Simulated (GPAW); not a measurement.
# Cost against accuracy in the optics of SiC (Moissanite)

Settings are changed, step by step, from a base run on SiC (Moissanite).

Method: DFT, LDA, plane-wave PAW (GPAW data sets), scalar-relativistic, RPA, optical limit, in GPAW 26.7.0.

**1. The structure**

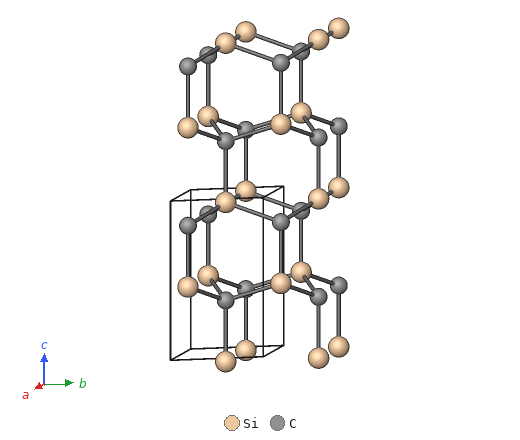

Start, viewed slightly off an axis; silicon light orange, carbon grey. 2×2×2 cells are drawn. Some periodic images of atoms are drawn too.

**2. Ground state**

First the ground state: is it a metal or has it a gap?

This step: DFT, LDA, plane-wave PAW (GPAW data sets), scalar-relativistic, ground state (GPAW 26.7.0).

The input, gs.py:

```python
from ase import Atoms
from ase.dft.bandgap import bandgap
from gpaw import GPAW, PW, FermiDirac

atoms = Atoms(['Si', 'Si', 'C', 'C'],
              cell=[[3.076000000000, 0.000000000000, 0.000000000000],
                    [-1.538000000000, 2.663894142000, 0.000000000000],
                    [0.000000000000, 0.000000000000, 5.048000000000]],
              scaled_positions=[[0.666666666700, 0.333333333300, 0.500000000000],
                                [0.333333333300, 0.666666666700, 0.000000000000],
                                [0.666666666700, 0.333333333300, 0.885000000000],
                                [0.333333333300, 0.666666666700, 0.385000000000]],
              pbc=[True, True, True])
atoms.calc = GPAW(mode=PW(500), xc='LDA', kpts={'size': (9, 9, 5), 'gamma': True},
                  occupations=FermiDirac(0.05), maxiter=150, txt='gs.txt')
print('energy (eV)', atoms.get_potential_energy())
print('Fermi level (eV)', atoms.calc.get_fermi_level())
print('valence electrons', atoms.calc.get_number_of_electrons())
print('gap (eV)', bandgap(atoms.calc, output=None)[0])
print('direct gap (eV)', bandgap(atoms.calc, direct=True, output=None)[0])
atoms.calc.write('gs.gpw')
```

Run with:

```bash
> OMP_NUM_THREADS=1 python gs.py
```

Numbers of over 12 decimals in the logs are rounded to 6 here.

What it wrote:

```text
__  _  _
 | _ |_)|_||  |
 |__||  | ||/\| - 26.7.0

Versions:
  Python: 3.12.14
  ASE:    3.29.0
  Numpy:  2.5.5
  Scipy:  1.18.1
  Libxc:  7.0.0

Input parameters:
  mode=PW(ecut=500.0),
  kpts=MonkhorstPack(size=(9, 9, 5), gamma=True),
  maxiter=150,
  occupations=Occupations(name='fermi-dirac', width=0.05, fixmagmom=False),
  xc=XC(name='LDA')

Diagonalizing LCAO Hamiltonian
Converting LCAO to pw mode

           C

[...]
|         12 |        15.794 |     0.000 |
|         13 |        16.920 |     0.000 |

Gap: 2.208 eV
Transition (v -> c):
  (s=0, k=0, n=7, [0.00, 0.00, 0.00]) -> (s=0, k=26, n=8, [0.33, 0.33, 0.00])
Direct/indirect transitions are different
Direct gap: 4.015 eV
Transition at: (s=0, k=39, n=7, [0.44, 0.00, 0.00])

--- standard output ---
energy (eV) -33.125044
Fermi level (eV) 9.577100
valence electrons 16.0
gap (eV) 2.207859
direct gap (eV) 4.015455
[key lines of the parts left out:]
Converged in 8 steps
Free energy:     -33.125044
dipole moment: (0.000014, -0.000011, -8.917587)  # |e|*Ang
```

Wall time 9.1 s (1 thread of Arm Neoverse V2, shared host); peak memory 0.15 GiB.

Read-outs, printed or worked out from the files:

```
energy                 : -33.13 eV
Fermi energy           : 9.577 eV
gap on the k-mesh      : 2.208 eV
direct gap on the mesh : 4.015 eV
electrons              : 16
```

There is a gap, 2.21 eV on this mesh (points off the mesh can give less), so no carriers' term is needed.

**3. Bands for the response**

At the fixed density, many empty bands are solved on the mesh of the response, since the spectrum sums over them.

This step: DFT, LDA, plane-wave PAW (GPAW data sets), scalar-relativistic, bands at fixed density (GPAW 26.7.0).

The input, nscf.py:

```python
from ase.dft.bandgap import bandgap
from gpaw import GPAW, FermiDirac

calc = GPAW('gs.gpw').fixed_density(kpts={'size': (12, 12, 6), 'gamma': True}, nbands=46, convergence={'bands': 40},
                                    occupations=FermiDirac(0.001), txt='nscf.txt')
print('gap (eV)', bandgap(calc, output=None)[0])
print('direct gap (eV)', bandgap(calc, direct=True, output=None)[0])
print('top band over the Fermi level (eV)', min(calc.get_eigenvalues(kpt=k)[39] for k in range(len(calc.get_ibz_k_points()))) - calc.get_fermi_level())
calc.write('full.gpw', mode='all')
```

Run with:

```bash
> OMP_NUM_THREADS=1 python nscf.py
```

What it wrote:

```text
Diagonalizing LCAO Hamiltonian
Converting LCAO to pw mode
convergence criteria:
- Maximum integral of absolute [eigenst]ate change: 4e-08 eV^2 / valence electron
maximum number of iterations: 150

SCF iterations
|iter     |      energy | eigst |  dens |
|iter:   1||             | +3.68 |       |
|iter:   2||             | +2.41 |       |
|iter:   3||             | +1.41 |       |
[...]
|iter:  11||             | -6.31 |       |
|iter:  12||             | -7.06 |       |
|iter:  13||             | -7.64c|       |
SCF steps: 13
  __  _  _
 | _ |_)|_||  |
 |__||  | ||/\| - 26.7.0

Versions:
  Python: 3.12.14
  ASE:    3.29.0
  Numpy:  2.5.5
  Scipy:  1.18.1
  Libxc:  7.0.0

Input parameters:
  mode=PW(ecut=500.0),
  convergence={'bands': 40},
  gpts=array([16, 16, 27]),
  kpts=MonkhorstPack(size=(12, 12, 6), gamma=True),
  maxiter=150,
  nbands=46,
  occupations=Occupations(name='fermi-dirac', width=0.001, fixmagmom=False),
  parallel={},
  xc=XC(name='LDA')

--- standard output ---
gap (eV) 2.207859
direct gap (eV) 3.979272
top band over the Fermi level (eV) 33.285319
```

It took 80 s on 1 thread; peak memory 0.24 GiB.

This step gave:

| Item | Value |
| --- | --- |
| direct gap on the mesh | 3.979 eV |

**4. Dielectric function, RPA**

Transitions between filled and empty bands, summed over the zone, give the optical response, so mesh, band count and broadening shape it.

The induced potential is part of this response.

This step: DFT, LDA, plane-wave PAW (GPAW data sets), scalar-relativistic, RPA, optical limit (GPAW 26.7.0).

The input, df.py:

```python
from gpaw.response.df import DielectricFunction

df = DielectricFunction('full.gpw', frequencies={'type': 'nonlinear', 'domega0': 0.03, 'omega2': 8},
                        ecut=50,
                        eta=0.15,
                        nbands=40,
                        txt='df.txt')
for direction in ['x', 'z']:
    df.get_dielectric_function(xc='RPA', direction=direction, filename=f'df_{direction}.csv')
```

Run with:

```bash
> OMP_NUM_THREADS=1 python df.py
```

What it wrote:

```text
Using integrator: PointIntegrator
NonLinearFrequencyDescriptor(from 0.000 to 54.791 eV, 477 points)
Nonperiodic BCs:  [False False False]
Using integrator: PointIntegrator
NonLinearFrequencyDescriptor(from 0.000 to 54.791 eV, 477 points)
Nonperiodic BCs:  [False False False]

Calculating chi0 body with:
    Ground state adapter containing:
    Number of spins: 1
    Number of kpoints: 864
    Number of irreducible kpoints: 100
    Number of completely occupied states: 8
    Number of partially occupied states: 8

    Linear response parametrization:
    q_c: [0.0, 0.0, 0.0]
[...]
Calculating chi0 optical extensions with:
    Ground state adapter containing:
    Number of spins: 1
    Number of kpoints: 864
    Number of irreducible kpoints: 100
    Number of completely occupied states: 8
    Number of partially occupied states: 8

    Linear response parametrization:
    Number of frequency points: 477
    Planewave cutoff: 50.0
    Number of bands: 40
    Number of planewaves: 35
    Broadening (eta): 0.15
Integrating chi0 head and wings.

Symmetries of q_c:
    Direct symmetries (Uq -> q): 6
    Indirect symmetries (TUq -> q): 6
In total 12 allowed symmetries.

100 groups of equivalent kpoints. 88.425926% reduction.

Integral kind: spectral function wings
```

The job ended after 8.3 s (1 thread; peak memory 0.23 GiB).

Numbers from this step:

* electronic dielectric constant ε∞, mean over x, y and z (by symmetry where fewer were run): 6.912
* main peak of Im epsilon, first axis: 6.182 eV

Values under the direct gap are tails of Lorentzian lines. The Im ε by photon energy; read off at these points:

| photon energy (eV) | E ∥ x | E ∥ z |
| --- | --- | --- |
| 0.0 | 0 | 0 |
| 1.0 | 0.0333 | 0.0420 |
| 2.0 | 0.0771 | 0.0998 |
| 3.0 | 0.153 | 0.211 |
| 4.0 | 0.351 | 0.595 |
| 5.0 | 2.56 | 8.55 |
| 6.0 | 14.6 | 13.6 |
| 6.2 | 16.1 | 16.9 |
| 6.3 | 15.1 | 19.2 |
| 7.0 | 14.8 | 13.3 |
| 7.2 | 15.4 | 14.9 |
| 8.0 | 11.2 | 9.63 |
| 9.0 | 9.45 | 7.85 |
| 10.0 | 5.66 | 4.94 |
| 11.0 | 4.22 | 3.32 |
| 12.0 | 2.98 | 3.11 |
| 13.0 | 2.15 | 2.29 |

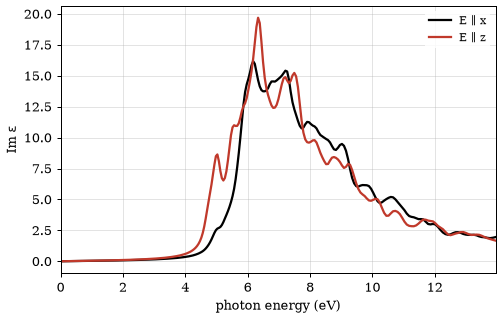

Im ε, plotted against photon energy.

The Im ε (E ∥ x) has its highest peak at 6.18 eV. 

**5. Scissors of 0.4 eV**

A scissors shift moves all empty bands up rigidly, as a cheap stand-in for the quasiparticle correction.

df.py, as its differences from that of step 4:

```diff
@@ -6,2 +6,3 @@
                         nbands=40,
+                        eshift=0.4,
                         txt='df.txt')
```

Run with:

```bash
> OMP_NUM_THREADS=1 python df.py
```

What it wrote:

```text
Using integrator: PointIntegrator
NonLinearFrequencyDescriptor(from 0.000 to 54.791 eV, 477 points)
Nonperiodic BCs:  [False False False]
Using integrator: PointIntegrator
NonLinearFrequencyDescriptor(from 0.000 to 54.791 eV, 477 points)
Nonperiodic BCs:  [False False False]

Calculating chi0 body with:
    Ground state adapter containing:
    Number of spins: 1
    Number of kpoints: 864
    Number of irreducible kpoints: 100
    Number of completely occupied states: 8
    Number of partially occupied states: 8

    Linear response parametrization:
    q_c: [0.0, 0.0, 0.0]
[...]
Calculating chi0 optical extensions with:
    Ground state adapter containing:
    Number of spins: 1
    Number of kpoints: 864
    Number of irreducible kpoints: 100
    Number of completely occupied states: 8
    Number of partially occupied states: 8

    Linear response parametrization:
    Number of frequency points: 477
    Planewave cutoff: 50.0
    Number of bands: 40
    Number of planewaves: 35
    Broadening (eta): 0.15
Integrating chi0 head and wings.

Symmetries of q_c:
    Direct symmetries (Uq -> q): 6
    Indirect symmetries (TUq -> q): 6
In total 12 allowed symmetries.

100 groups of equivalent kpoints. 88.425926% reduction.

Integral kind: spectral function wings
```

Wall time 8.4 s (1 thread); peak memory 0.23 GiB.

Read-outs, printed or worked out from the files:

- electronic dielectric constant ε∞, mean over x, y and z (by symmetry where fewer were run): 6.616
- main peak of Im epsilon, first axis: 6.581 eV

The runs together, line E ∥ x. Table of Im ε, E ∥ x by photon energy; read off at these points:

| photon energy (eV) | base run | scissors of 0.4 eV |
| --- | --- | --- |
| 0.0 | 0 | 0 |
| 1.0 | 0.0333 | 0.0280 |
| 2.0 | 0.0771 | 0.0635 |
| 3.0 | 0.153 | 0.121 |
| 4.0 | 0.351 | 0.245 |
| 5.0 | 2.56 | 0.900 |
| 6.0 | 14.6 | 6.42 |
| 6.2 | 16.1 | 10.9 |
| 6.6 | 13.8 | 16.1 |
| 7.0 | 14.8 | 13.8 |
| 7.2 | 15.4 | 14.5 |
| 8.0 | 11.2 | 11.5 |
| 9.0 | 9.45 | 9.74 |
| 10.0 | 5.66 | 6.12 |
| 11.0 | 4.22 | 5.21 |
| 12.0 | 2.98 | 3.40 |
| 13.0 | 2.15 | 2.30 |

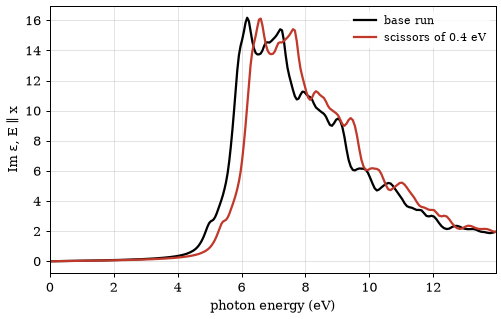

Im ε, E ∥ x, plotted against photon energy.

ε∞ goes from 6.91 to 6.62 and the main peak goes from 6.18 to 6.58 eV, at about the same cost with the bands' step included (this step alone took 8.4 s, against 8.3 s).

**6. Scissors of 0.8 eV**

The gap is opened by hand; the transitions move up and the static response falls.

df.py, as its differences from that of step 5:

```diff
@@ -6,3 +6,3 @@
                         nbands=40,
-                        eshift=0.4,
+                        eshift=0.8,
                         txt='df.txt')
```

Run with:

```bash
> OMP_NUM_THREADS=1 python df.py
```

What it wrote:

```text
Using integrator: PointIntegrator
NonLinearFrequencyDescriptor(from 0.000 to 54.791 eV, 477 points)
Nonperiodic BCs:  [False False False]
Using integrator: PointIntegrator
NonLinearFrequencyDescriptor(from 0.000 to 54.791 eV, 477 points)
Nonperiodic BCs:  [False False False]

Calculating chi0 body with:
    Ground state adapter containing:
    Number of spins: 1
    Number of kpoints: 864
    Number of irreducible kpoints: 100
    Number of completely occupied states: 8
    Number of partially occupied states: 8

    Linear response parametrization:
    q_c: [0.0, 0.0, 0.0]
[...]
Calculating chi0 optical extensions with:
    Ground state adapter containing:
    Number of spins: 1
    Number of kpoints: 864
    Number of irreducible kpoints: 100
    Number of completely occupied states: 8
    Number of partially occupied states: 8

    Linear response parametrization:
    Number of frequency points: 477
    Planewave cutoff: 50.0
    Number of bands: 40
    Number of planewaves: 35
    Broadening (eta): 0.15
Integrating chi0 head and wings.

Symmetries of q_c:
    Direct symmetries (Uq -> q): 6
    Indirect symmetries (TUq -> q): 6
In total 12 allowed symmetries.

100 groups of equivalent kpoints. 88.425926% reduction.

Integral kind: spectral function wings
```

It took 8.4 s on 1 thread; peak memory 0.23 GiB.

Numbers from this step:

| Item | Value |
| --- | --- |
| electronic dielectric constant ε∞, mean over x, y and z (by symmetry where fewer were run) | 6.349 |
| main peak of Im epsilon, first axis | 6.983 eV |

The runs together, line E ∥ x. Table of Im ε, E ∥ x by photon energy; read off at these points:

| photon energy (eV) | base run | scissors of 0.8 eV |
| --- | --- | --- |
| 0.0 | 0 | 0 |
| 1.0 | 0.0333 | 0.0238 |
| 2.0 | 0.0771 | 0.0530 |
| 3.0 | 0.153 | 0.0975 |
| 4.0 | 0.351 | 0.184 |
| 5.0 | 2.56 | 0.451 |
| 6.0 | 14.6 | 3.07 |
| 6.2 | 16.1 | 4.29 |
| 7.0 | 14.8 | 16.1 |
| 7.2 | 15.4 | 14.1 |
| 8.0 | 11.2 | 15.4 |
| 9.0 | 9.45 | 10.8 |
| 10.0 | 5.66 | 8.47 |
| 11.0 | 4.22 | 4.80 |
| 12.0 | 2.98 | 3.66 |
| 13.0 | 2.15 | 2.49 |

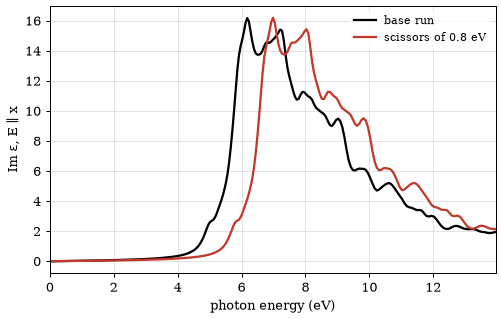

Im ε, E ∥ x against photon energy.

ε∞ goes from 6.91 to 6.35 and the main peak goes from 6.18 to 6.98 eV, at about the same cost with the bands' step included (this step alone took 8.4 s, against 8.3 s).

**7. Scissors of 1.2 eV**

df.py, as its differences from that of step 6:

```diff
@@ -6,3 +6,3 @@
                         nbands=40,
-                        eshift=0.8,
+                        eshift=1.2,
                         txt='df.txt')
```

Run with:

```bash
> OMP_NUM_THREADS=1 python df.py
```

What it wrote:

```text
Using integrator: PointIntegrator
NonLinearFrequencyDescriptor(from 0.000 to 54.791 eV, 477 points)
Nonperiodic BCs:  [False False False]
Using integrator: PointIntegrator
NonLinearFrequencyDescriptor(from 0.000 to 54.791 eV, 477 points)
Nonperiodic BCs:  [False False False]

Calculating chi0 body with:
    Ground state adapter containing:
    Number of spins: 1
    Number of kpoints: 864
    Number of irreducible kpoints: 100
    Number of completely occupied states: 8
    Number of partially occupied states: 8

    Linear response parametrization:
    q_c: [0.0, 0.0, 0.0]
[...]
Calculating chi0 optical extensions with:
    Ground state adapter containing:
    Number of spins: 1
    Number of kpoints: 864
    Number of irreducible kpoints: 100
    Number of completely occupied states: 8
    Number of partially occupied states: 8

    Linear response parametrization:
    Number of frequency points: 477
    Planewave cutoff: 50.0
    Number of bands: 40
    Number of planewaves: 35
    Broadening (eta): 0.15
Integrating chi0 head and wings.

Symmetries of q_c:
    Direct symmetries (Uq -> q): 6
    Indirect symmetries (TUq -> q): 6
In total 12 allowed symmetries.

100 groups of equivalent kpoints. 88.425926% reduction.

Integral kind: spectral function wings
```

Wall time 8.4 s (1 thread); peak memory 0.23 GiB.

Numbers from this step:

* electronic dielectric constant ε∞, mean over x, y and z (by symmetry where fewer were run): 6.107
* main peak of Im epsilon, first axis: 7.382 eV

The runs together, line E ∥ x. Table of Im ε, E ∥ x by photon energy; read off at these points:

| photon energy (eV) | base run | scissors of 1.2 eV |
| --- | --- | --- |
| 0.0 | 0 | 0 |
| 1.0 | 0.0333 | 0.0204 |
| 2.0 | 0.0771 | 0.0449 |
| 3.0 | 0.153 | 0.0804 |
| 4.0 | 0.351 | 0.143 |
| 5.0 | 2.56 | 0.297 |
| 6.0 | 14.6 | 1.58 |
| 6.2 | 16.1 | 2.57 |
| 7.0 | 14.8 | 11.0 |
| 7.2 | 15.4 | 14.6 |
| 7.4 | 13.4 | 16.1 |
| 8.0 | 11.2 | 14.5 |
| 9.0 | 9.45 | 10.9 |
| 10.0 | 5.66 | 9.06 |
| 11.0 | 4.22 | 6.17 |
| 12.0 | 2.98 | 4.84 |
| 13.0 | 2.15 | 3.02 |

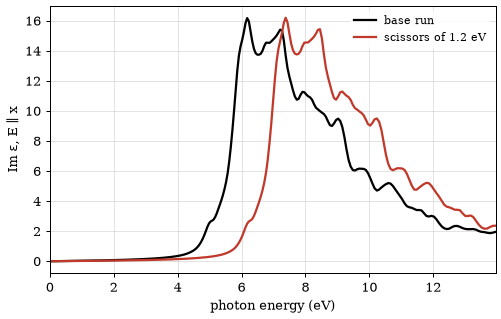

Im ε, E ∥ x against photon energy.

ε∞ goes from 6.91 to 6.11 and the main peak goes from 6.18 to 7.38 eV, at about the same cost with the bands' step included (this step alone took 8.4 s, against 8.3 s).

**8. Scissors of 1.6 eV**

df.py, as its differences from that of step 7:

```diff
@@ -6,3 +6,3 @@
                         nbands=40,
-                        eshift=1.2,
+                        eshift=1.6,
                         txt='df.txt')
```

Run with:

```bash
> OMP_NUM_THREADS=1 python df.py
```

What it wrote:

```text
Using integrator: PointIntegrator
NonLinearFrequencyDescriptor(from 0.000 to 54.791 eV, 477 points)
Nonperiodic BCs:  [False False False]
Using integrator: PointIntegrator
NonLinearFrequencyDescriptor(from 0.000 to 54.791 eV, 477 points)
Nonperiodic BCs:  [False False False]

Calculating chi0 body with:
    Ground state adapter containing:
    Number of spins: 1
    Number of kpoints: 864
    Number of irreducible kpoints: 100
    Number of completely occupied states: 8
    Number of partially occupied states: 8

    Linear response parametrization:
    q_c: [0.0, 0.0, 0.0]
[...]
Calculating chi0 optical extensions with:
    Ground state adapter containing:
    Number of spins: 1
    Number of kpoints: 864
    Number of irreducible kpoints: 100
    Number of completely occupied states: 8
    Number of partially occupied states: 8

    Linear response parametrization:
    Number of frequency points: 477
    Planewave cutoff: 50.0
    Number of bands: 40
    Number of planewaves: 35
    Broadening (eta): 0.15
Integrating chi0 head and wings.

Symmetries of q_c:
    Direct symmetries (Uq -> q): 6
    Indirect symmetries (TUq -> q): 6
In total 12 allowed symmetries.

100 groups of equivalent kpoints. 88.425926% reduction.

Integral kind: spectral function wings
```

The job ended after 8.3 s (1 thread; peak memory 0.23 GiB).

Read-outs, printed or worked out from the files:

| Property | Result |
| --- | --- |
| electronic dielectric constant ε∞, mean over x, y and z (by symmetry where fewer were run) | 5.888 |
| main peak of Im epsilon, first axis | 7.782 eV |

(Part 1 of 2 ends here.)

[Machine, clock and banner lines and Python warnings are left out of the logs.]

[Logs are printed without paths, hosts, clocks, repeated set-up lines and the standing remarks that a program may print on its own settings, such as how far it seeks lower states.]

[Hosts, paths, dates, database ids (printed as entryN), source tags and the programs' standing remarks are cut or masked in the printed files.]
